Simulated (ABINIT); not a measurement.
# AlP: electron bands

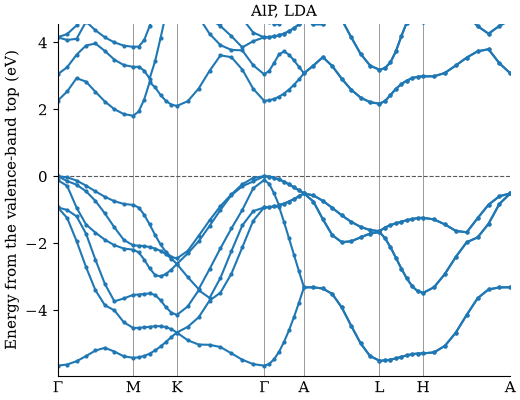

AlP in the hexagonal space group P6₃mc, with a = 3.863 Å and c = 6.341 Å. The plot shows bands calculated in ABINIT with the LDA functional (a plane-wave cutoff of 490 eV). Dots are the computed points. Zero is the top of the valence band.

On the lines shown, the highest filled state is at Γ, the lowest empty one at M. The gap between them is 1.81 eV and indirect; the smallest vertical gap is 2.26 eV, at Γ. The top valence bands (6 of them) reach down to −5.7 eV. LDA as a rule gives too small a gap, so the measured one is probably larger. This is not the usual form of AlP, which has the space group F4̄3m.

Wall times in the study that this comes from, which may hold more runs than are used here (ABINIT, LDA, AlP, 4 atoms, cutoff 18 Ha), all on 1 thread of Arm Neoverse V1, shared host:

| run | k-mesh | wall time |
| --- | --- | --- |
| SCF | 6×6×4 | 17 s |
| bands | – | 34 s |

Each time is that of one step. Some steps read the files of earlier runs, which need not all be listed here.
